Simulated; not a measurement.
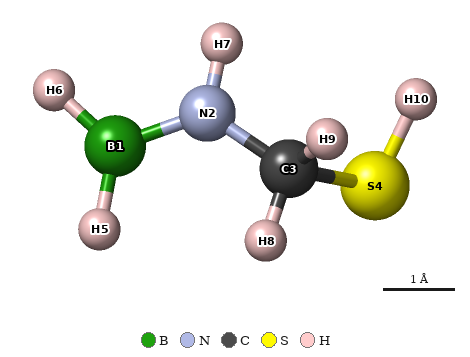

**Figure 1.** The structure as given in the input (ball-and-stick view, seen at a tilt; atoms are numbered from 1 in the order of the input). Bond lengths as drawn: B–H 1.22 Å, B–N 1.40 Å, C–H 1.11 Å, C–N 1.44 Å, C–S 1.85 Å, H–N 1.02 Å and H–S 1.36 Å.

# CH6BNS: geometry relaxation

System: CH6BNS, SMILES BNCS.
Method: RKS PBE0-D4/def2-TZVP.

The geometry: PBE-D4/def2-SVP start. Figures and captions count atoms from 1; the log counts them from 0 in places.

### Output
```
Functional definition: PBE0
  name "PBE0"
  cite "Adamo & Barone, J. Chem. Phys. 110, 6158 (1999) doi:10.1063/1.478522"
  cite "Perdew, Burke & Ernzerhof, Phys. Rev. Lett. 77, 3865 (1996) doi:10.1103/PhysRevLett.77.3865"
  parent pbe
  parameter a = 0.25
  parameter kappa = 0.804
  parameter beta = 0.06672455060314922
  exchange = (1 - a)*pbe_x(kappa = kappa, mu = beta*pi^2/3) + a*exact_x
  correlation = pbe_c(beta = beta)
1039 factors; their error is unknown
mean field evaluation 1: about -14124.7465 eV, gradient 5.3e1 eV
mean field evaluation 2: about -14116.5867 eV, gradient 7.8e1 eV
mean field evaluation 4: about -14130.7180 eV, gradient 2.8e0 eV
mean field evaluation 8: about -14130.7380 eV, gradient 5.3e-2 eV
mean field evaluation 16: about -14130.7565 eV, gradient 6.6e-5 eV
mean field -14130.75652490 eV, -519.2957241192 hartree, gradient 6.6e-5 eV, S^2 0.000000; 0 other end points of the search recorded, 0 dependent functions left out
the calculation of the forces begins
reference -14130.75655656 eV, -519.2957252827 hartree; 20, 20 occupied and 146, 146 virtual orbitals, 1039 factors
relax step   1: F+E_penalty+E_count = -14130.90609990 eV  Δ(F+E_penalty+E_count) = +0.000e0 eV  max|allowed force component| = 6.554e-1 eV/Å  Δτ_max = 0.0000 Å  (27 SCF iters, accepted)
these checks for a lower state are left out or cut short: starts, cluster_reference, orbital_swaps, neighbouring_geometries, increment
1039 factors; their error is unknown
mean field -14130.79504685 eV, -519.2971397750 hartree, gradient 2.2e-5 eV, S^2 0.000000; 0 other end points of the search recorded, 0 dependent functions left out
the calculation of the forces begins
reference -14130.79507834 eV, -519.2971409322 hartree; 20, 20 occupied and 146, 146 virtual orbitals, 1039 factors
relax step   2: F+E_penalty+E_count = -14130.94541888 eV  Δ(F+E_penalty+E_count) = -3.932e-2 eV  max|allowed force component| = 2.654e-1 eV/Å  Δτ_max = 0.0255 Å  (32 SCF iters, accepted)
these checks for a lower state are left out or cut short: starts, cluster_reference, orbital_swaps, neighbouring_geometries, increment
1039 factors; their error is unknown
mean field -14130.79952571 eV, -519.2973043701 hartree, gradient 2.1e-5 eV, S^2 0.000000; 0 other end points of the search recorded, 0 dependent functions left out
the calculation of the forces begins
reference -14130.79955712 eV, -519.2973055243 hartree; 20, 20 occupied and 146, 146 virtual orbitals, 1039 factors
relax step   3: F+E_penalty+E_count = -14130.95017046 eV  Δ(F+E_penalty+E_count) = -4.752e-3 eV  max|allowed force component| = 6.137e-2 eV/Å  Δτ_max = 0.0175 Å  (32 SCF iters, accepted)
these checks for a lower state are left out or cut short: starts, cluster_reference, orbital_swaps, neighbouring_geometries, increment
1039 factors; their error is unknown
mean field evaluation 32: about -14130.7800 eV, gradient 4.4e-1 eV
mean field -14130.79979555 eV, -519.2973142864 hartree, gradient 2.2e-5 eV, S^2 0.000000; 0 other end points of the search recorded, 0 dependent functions left out
the calculation of the forces begins
reference -14130.79982695 eV, -519.2973154402 hartree; 20, 20 occupied and 146, 146 virtual orbitals, 1039 factors
relax step   4: F+E_penalty+E_count = -14130.95045552 eV  Δ(F+E_penalty+E_count) = -2.851e-4 eV  max|allowed force component| = 3.434e-2 eV/Å  Δτ_max = 0.0072 Å  (31 SCF iters, accepted)
these checks for a lower state are left out or cut short: starts, cluster_reference, orbital_swaps, neighbouring_geometries, increment
1039 factors; their error is unknown
mean field -14130.79993858 eV, -519.2973195424 hartree, gradient 2.2e-5 eV, S^2 0.000000; 0 other end points of the search recorded, 0 dependent functions left out
the calculation of the forces begins
reference -14130.79996996 eV, -519.2973206960 hartree; 20, 20 occupied and 146, 146 virtual orbitals, 1039 factors
relax step   5: F+E_penalty+E_count = -14130.95056819 eV  Δ(F+E_penalty+E_count) = -1.127e-4 eV  max|allowed force component| = 1.459e-2 eV/Å  Δτ_max = 0.0082 Å  (31 SCF iters, accepted)
these checks for a lower state are left out or cut short: starts, cluster_reference, orbital_swaps, neighbouring_geometries, increment
1039 factors; their error is unknown
mean field -14130.80007925 eV, -519.2973247123 hartree, gradient 2.2e-5 eV, S^2 0.000000; 0 other end points of the search recorded, 0 dependent functions left out
the calculation of the forces begins
reference -14130.80011063 eV, -519.2973258654 hartree; 20, 20 occupied and 146, 146 virtual orbitals, 1039 factors
relax step   6: F+E_penalty+E_count = -14130.95065950 eV  Δ(F+E_penalty+E_count) = -9.132e-5 eV  max|allowed force component| = 2.313e-2 eV/Å  Δτ_max = 0.0130 Å  (31 SCF iters, accepted)
these checks for a lower state are left out or cut short: starts, cluster_reference, orbital_swaps, neighbouring_geometries, increment
1039 factors; their error is unknown
mean field -14130.80018822 eV, -519.2973287166 hartree, gradient 2.1e-5 eV, S^2 0.000000; 0 other end points of the search recorded, 0 dependent functions left out
the calculation of the forces begins
reference -14130.80021959 eV, -519.2973298694 hartree; 20, 20 occupied and 146, 146 virtual orbitals, 1039 factors
relax step   7: F+E_penalty+E_count = -14130.95071899 eV  Δ(F+E_penalty+E_count) = -5.948e-5 eV  max|allowed force component| = 2.189e-2 eV/Å  Δτ_max = 0.0098 Å  (30 SCF iters, accepted)
these checks for a lower state are left out or cut short: starts, cluster_reference, orbital_swaps, neighbouring_geometries, increment
1039 factors; their error is unknown
mean field evaluation 64: about -14130.8003 eV, gradient 3.4e-3 eV
mean field -14130.80030684 eV, -519.2973330758 hartree, gradient 2.2e-5 eV, S^2 0.000000; 0 other end points of the search recorded, 0 dependent functions left out
the calculation of the forces begins
reference -14130.80033819 eV, -519.2973342281 hartree; 20, 20 occupied and 146, 146 virtual orbitals, 1039 factors
relax step   8: F+E_penalty+E_count = -14130.95077717 eV  Δ(F+E_penalty+E_count) = -5.818e-5 eV  max|allowed force component| = 1.033e-2 eV/Å  Δτ_max = 0.0137 Å  (30 SCF iters, accepted)
these checks for a lower state are left out or cut short: starts, cluster_reference, orbital_swaps, neighbouring_geometries, increment
1039 factors; their error is unknown
mean field -14130.80032583 eV, -519.2973337738 hartree, gradient 2.1e-5 eV, S^2 0.000000; 0 other end points of the search recorded, 0 dependent functions left out
the calculation of the forces begins
reference -14130.80035718 eV, -519.2973349260 hartree; 20, 20 occupied and 146, 146 virtual orbitals, 1039 factors
relax step   9: F+E_penalty+E_count = -14130.95078583 eV  Δ(F+E_penalty+E_count) = -8.664e-6 eV  max|allowed force component| = 5.546e-3 eV/Å  Δτ_max = 0.0032 Å  (32 SCF iters, accepted)
these checks for a lower state are left out or cut short: starts, cluster_reference, orbital_swaps, neighbouring_geometries, increment
1039 factors; their error is unknown
mean field -14130.80033174 eV, -519.2973339911 hartree, gradient 2.1e-5 eV, S^2 0.000000; 0 other end points of the search recorded, 0 dependent functions left out
the calculation of the forces begins
reference -14130.80036310 eV, -519.2973351433 hartree; 20, 20 occupied and 146, 146 virtual orbitals, 1039 factors
relax step  10: F+E_penalty+E_count = -14130.95078762 eV  Δ(F+E_penalty+E_count) = -1.793e-6 eV  max|allowed force component| = 2.282e-3 eV/Å  Δτ_max = 0.0011 Å  (32 SCF iters, accepted)
1039 factors; their error is unknown
mean field evaluation 96: about -14130.8002 eV, gradient 3.2e-1 eV
```

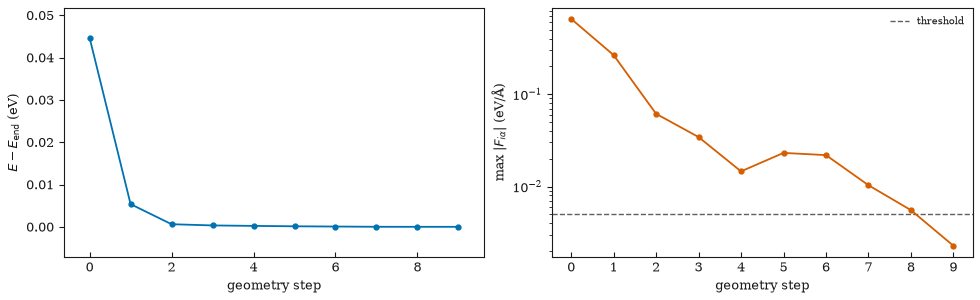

**Figure 2.** Progress of the relaxation, step by step (the first geometry is step 0 here and step 1 in the log).

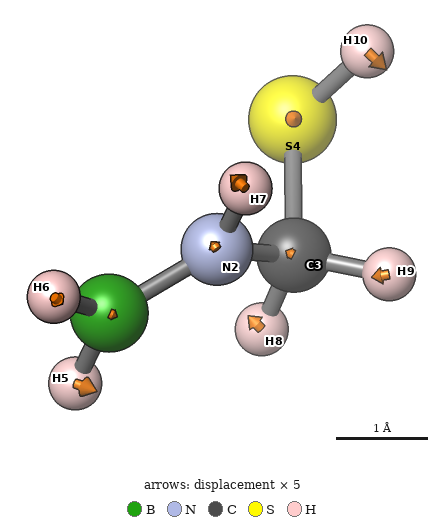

**Figure 3.** The starting structure with the displacements as orange arrows, magnified 5 times (ball-and-stick view, seen at a tilt). The two geometries are laid on each other by the best rigid fit. The atom that moves furthest after the best rigid fit is H10 (0.062 Å). Largest moves by element: H 0.062 Å, S 0.037 Å, N 0.025 Å, C 0.023 Å, B 0.022 Å. Among the contacts that change: C3–S4 1.848 → 1.820 Å, S4–H10 1.363 → 1.342 Å, B1–H5 1.218 → 1.198 Å, C3–H8 1.107 → 1.090 Å. After 9 geometry steps the energy has fallen by 0.045 eV. Largest force component: 0.66 eV/Å at the start, 0.0023 eV/Å at the end. (Atoms are counted from 1 in the order of the input.)

```
mean field -14130.80033174 eV, -519.2973339911 hartree, gradient 2.1e-5 eV, S^2 0.000000; 1 other end points of the search recorded, 0 dependent functions left out
the calculation of the forces begins
reference -14130.80036310 eV, -519.2973351433 hartree; 20, 20 occupied and 146, 146 virtual orbitals, 1039 factors
Total energy: -14130.95081898 eV, -519.3028642949 hartree
Atom 0 at    -1.433323     0.936857     0.093316 Å, force     0.000392     0.000600     0.000803 eV/Å
Atom 1 at    -0.123129     0.528296     0.292959 Å, force    -0.000407    -0.002282    -0.000507 eV/Å
Atom 2 at     0.389368    -0.796699     0.095906 Å, force     0.002112     0.001141    -0.001735 eV/Å
Atom 3 at     1.559535    -0.976988    -1.286993 Å, force     0.000159    -0.000027     0.000071 eV/Å
Atom 4 at    -2.239567     0.125481    -0.261166 Å, force    -0.000203     0.000151     0.000288 eV/Å
Atom 5 at    -1.716564     2.081629     0.289229 Å, force     0.000330     0.000392    -0.000541 eV/Å
Atom 6 at     0.575971     1.201151     0.569388 Å, force    -0.001052     0.000989     0.000606 eV/Å
Atom 7 at    -0.443989    -1.455976    -0.145832 Å, force    -0.000272    -0.000554     0.000253 eV/Å
Atom 8 at     0.872863    -1.179223     0.996610 Å, force    -0.000504    -0.000252     0.000862 eV/Å
Atom 9 at     2.641837    -0.515729    -0.640518 Å, force    -0.000555    -0.000159    -0.000100 eV/Å
Dipole moment:     0.303606    -0.004687     0.334151 e Å
```

### Trajectory as extended XYZ (Å, eV, eV/Å), 10 frames, from step=1 to step=10
```
10
Properties=species:S:1:pos:R:3:forces:R:3 step=1 energy=-14130.90610
B    -1.4393    0.9503    0.0770    0.1026  -0.0871   0.0156
N    -0.1287    0.5195    0.3151    0.1750   0.2785   0.0442
C     0.3944   -0.8095    0.1138   -0.0994  -0.2909   0.0616
S     1.5542   -1.0042   -1.3123    0.1065   0.3032   0.6554
H    -2.2572    0.1385   -0.3161    0.3101   0.3043   0.1455
H    -1.7177    2.1158    0.2817    0.1112  -0.4486  -0.0753
H     0.5744    1.1965    0.6260   -0.4561  -0.4389  -0.2106
H    -0.4475   -1.4902   -0.1155    0.4088   0.3579   0.1070
H     0.9050   -1.1911    1.0218   -0.2520   0.2268  -0.4913
H     2.6456   -0.4768   -0.6885   -0.4066  -0.2053  -0.2522
10
Properties=species:S:1:pos:R:3:forces:R:3 step=2 energy=-14130.94542
B    -1.4290    0.9427    0.0772    0.0518  -0.0355   0.0104
N    -0.1253    0.5177    0.3119   -0.0009   0.0930   0.0250
C     0.3877   -0.8078    0.1150    0.0763  -0.0692  -0.0840
S     1.5434   -0.9911   -1.2985    0.0119   0.0927   0.2654
H    -2.2359    0.1400   -0.3118    0.0845   0.0848   0.0479
H    -1.7054    2.0935    0.2802    0.0255  -0.1227  -0.0282
H     0.5719    1.1874    0.6139   -0.1201  -0.1215  -0.0520
H    -0.4471   -1.4776   -0.1134    0.1231   0.1037   0.0321
H     0.8950   -1.1830    1.0112   -0.0872   0.0553  -0.1313
H     2.6277   -0.4730   -0.6828   -0.1649  -0.0806  -0.0851
10
Properties=species:S:1:pos:R:3:forces:R:3 step=3 energy=-14130.95017
B    -1.4262    0.9386    0.0803    0.0086  -0.0003  -0.0026
N    -0.1239    0.5204    0.3103   -0.0135   0.0185  -0.0023
C     0.3898   -0.8016    0.1095    0.0345  -0.0347  -0.0614
S     1.5404   -0.9875   -1.2937   -0.0217   0.0236   0.0513
H    -2.2288    0.1358   -0.2990   -0.0061  -0.0077  -0.0041
H    -1.7043    2.0844    0.2751   -0.0097   0.0075   0.0084
H     0.5691    1.1882    0.6117    0.0174   0.0136  -0.0044
H    -0.4416   -1.4663   -0.1210   -0.0251  -0.0093   0.0097
H     0.8896   -1.1786    1.0027   -0.0005  -0.0093   0.0183
H     2.6191   -0.4847   -0.6731    0.0161  -0.0018  -0.0128
10
Properties=species:S:1:pos:R:3:forces:R:3 step=4 energy=-14130.95046
B    -1.4264    0.9387    0.0804   -0.0001  -0.0034   0.0144
N    -0.1235    0.5213    0.3081   -0.0145   0.0214  -0.0001
C     0.3892   -0.8018    0.1086    0.0343  -0.0113  -0.0240
S     1.5418   -0.9854   -1.2904   -0.0141  -0.0045  -0.0058
H    -2.2289    0.1351   -0.2983   -0.0037  -0.0049  -0.0028
H    -1.7073    2.0831    0.2805   -0.0026   0.0058  -0.0044
H     0.5709    1.1900    0.6050    0.0080   0.0028   0.0004
H    -0.4437   -1.4654   -0.1216   -0.0067  -0.0033  -0.0018
H     0.8865   -1.1793    1.0034   -0.0048  -0.0042   0.0137
H     2.6244   -0.4875   -0.6728    0.0042   0.0017   0.0106
10
Properties=species:S:1:pos:R:3:forces:R:3 step=5 energy=-14130.95057
B    -1.4279    0.9381    0.0838    0.0042   0.0008  -0.0090
N    -0.1232    0.5229    0.3059   -0.0088   0.0146   0.0053
C     0.3899   -0.8008    0.1062    0.0078  -0.0074   0.0014
S     1.5436   -0.9840   -1.2901    0.0032  -0.0027  -0.0109
H    -2.2299    0.1335   -0.2947   -0.0015  -0.0024   0.0078
H    -1.7098    2.0828    0.2821   -0.0012  -0.0012   0.0019
H     0.5718    1.1925    0.6000    0.0009  -0.0038  -0.0017
H    -0.4437   -1.4637   -0.1247    0.0011   0.0028  -0.0019
H     0.8846   -1.1790    1.0027   -0.0046  -0.0002   0.0017
H     2.6275   -0.4936   -0.6683   -0.0011  -0.0004   0.0054
10
Properties=species:S:1:pos:R:3:forces:R:3 step=6 energy=-14130.95066
B    -1.4294    0.9379    0.0858   -0.0018  -0.0028   0.0023
N    -0.1230    0.5253    0.3024    0.0042   0.0008  -0.0030
C     0.3908   -0.7990    0.1026   -0.0231   0.0007   0.0225
S     1.5475   -0.9818   -1.2901    0.0176   0.0021  -0.0052
H    -2.2321    0.1303   -0.2854    0.0027   0.0022   0.0033
H    -1.7135    2.0821    0.2848    0.0022  -0.0027  -0.0018
H     0.5729    1.1960    0.5925   -0.0029  -0.0058  -0.0037
H    -0.4434   -1.4606   -0.1306    0.0050   0.0053  -0.0023
H     0.8809   -1.1787    1.0013    0.0006   0.0027  -0.0096
H     2.6322   -0.5027   -0.6604   -0.0045  -0.0024  -0.0026
10
Properties=species:S:1:pos:R:3:forces:R:3 step=7 energy=-14130.95072
B    -1.4308    0.9374    0.0888   -0.0021  -0.0008  -0.0030
N    -0.1229    0.5268    0.2994    0.0062  -0.0084  -0.0052
C     0.3906   -0.7979    0.0999   -0.0219   0.0080   0.0217
S     1.5516   -0.9800   -1.2895    0.0115   0.0023  -0.0008
H    -2.2342    0.1281   -0.2771    0.0012   0.0012   0.0030
H    -1.7153    2.0817    0.2861    0.0016  -0.0008   0.0012
H     0.5739    1.1982    0.5852   -0.0009  -0.0018  -0.0026
H    -0.4438   -1.4583   -0.1358    0.0040   0.0019  -0.0043
H     0.8777   -1.1785    0.9997    0.0047   0.0000  -0.0080
H     2.6363   -0.5087   -0.6539   -0.0043  -0.0017  -0.0020
10
Properties=species:S:1:pos:R:3:forces:R:3 step=8 energy=-14130.95078
B    -1.4328    0.9369    0.0924   -0.0009   0.0001   0.0006
N    -0.1229    0.5285    0.2944    0.0019  -0.0103  -0.0050
C     0.3898   -0.7966    0.0964   -0.0072   0.0093   0.0058
S     1.5578   -0.9775   -1.2880    0.0043   0.0025   0.0054
H    -2.2379    0.1254   -0.2644    0.0004   0.0010   0.0003
H    -1.7172    2.0813    0.2887    0.0010   0.0015   0.0003
H     0.5757    1.2009    0.5732   -0.0006   0.0021  -0.0005
H    -0.4442   -1.4557   -0.1438    0.0010  -0.0017  -0.0016
H     0.8737   -1.1785    0.9972    0.0034  -0.0029  -0.0020
H     2.6411   -0.5158   -0.6431   -0.0034  -0.0015  -0.0031
10
Properties=species:S:1:pos:R:3:forces:R:3 step=9 energy=-14130.95079
B    -1.4332    0.9368    0.0932    0.0003   0.0009  -0.0002
N    -0.1230    0.5284    0.2934   -0.0005  -0.0055  -0.0020
C     0.3894   -0.7966    0.0959    0.0008   0.0046   0.0008
S     1.5591   -0.9769   -1.2873    0.0013   0.0008   0.0016
H    -2.2391    0.1252   -0.2615    0.0000   0.0005   0.0000
H    -1.7168    2.0816    0.2886    0.0003   0.0008   0.0008
H     0.5760    1.2011    0.5705   -0.0009   0.0019  -0.0004
H    -0.4442   -1.4557   -0.1455    0.0000  -0.0015  -0.0003
H     0.8730   -1.1790    0.9966    0.0006  -0.0019   0.0006
H     2.6418   -0.5160   -0.6410   -0.0020  -0.0007  -0.0010
10
Properties=species:S:1:pos:R:3:forces:R:3 step=10 energy=-14130.95079
B    -1.4333    0.9369    0.0933    0.0004   0.0006   0.0008
N    -0.1231    0.5283    0.2930   -0.0004  -0.0023  -0.0005
C     0.3894   -0.7967    0.0959    0.0021   0.0011  -0.0017
S     1.5595   -0.9770   -1.2870    0.0002   0.0000   0.0001
H    -2.2396    0.1255   -0.2612   -0.0002   0.0002   0.0003
H    -1.7166    2.0816    0.2892    0.0003   0.0004  -0.0005
H     0.5760    1.2012    0.5694   -0.0011   0.0010   0.0006
H    -0.4440   -1.4560   -0.1458   -0.0003  -0.0006   0.0003
H     0.8729   -1.1792    0.9966   -0.0005  -0.0003   0.0009
H     2.6418   -0.5157   -0.6405   -0.0006  -0.0002  -0.0001
```

This output came from the following input.

### Input file
```yaml
crystal:
  periodic: [false, false, false]
  atoms:
    - {symbol: B, position_ang: [-1.439342, 0.950256, 0.076970]}
    - {symbol: N, position_ang: [-0.128732, 0.519542, 0.315133]}
    - {symbol: C, position_ang: [0.394391, -0.809542, 0.113788]}
    - {symbol: S, position_ang: [1.554207, -1.004181, -1.312319]}
    - {symbol: H, position_ang: [-2.257231, 0.138546, -0.316122]}
    - {symbol: H, position_ang: [-1.717718, 2.115793, 0.281659]}
    - {symbol: H, position_ang: [0.574368, 1.196532, 0.625986]}
    - {symbol: H, position_ang: [-0.447521, -1.490212, -0.115496]}
    - {symbol: H, position_ang: [0.904996, -1.191127, 1.021762]}
    - {symbol: H, position_ang: [2.645582, -0.476808, -0.688462]}
basis:
  gaussian: {orbitals: def2-TZVP}
hamiltonian: {xc: pbe0, dispersion: d4}
relax: {f_tol: 0.005, max_steps: 150}
```

Launched with:
```bash
dft run in.yaml --threads 2 --pin off --events-out ev --progress --plain --max-ram 4352MiB
```

### Summary

```json
{"quantity": "outcome", "value": "converged"}
{"quantity": "total energy", "value": "−14130.9508 eV"}
{"quantity": "mean-field energy", "value": "−14130.8004 eV"}
{"quantity": "dispersion energy", "value": "−0.1505 eV"}
{"quantity": "SCF solution under orbital rotations", "value": "stable"}
{"quantity": "largest force (length of the vector) at the end", "value": "0.003 eV/Å"}
{"quantity": "dipole moment", "value": "2.17 D"}
{"quantity": "hardware", "value": "2 threads of Intel Xeon @ 2.90GHz, 11 GiB of memory available, shared host"}
{"quantity": "wall time", "value": "46 s (CPU time 86 s)"}
{"quantity": "peak memory", "value": "0.39 GiB"}
```
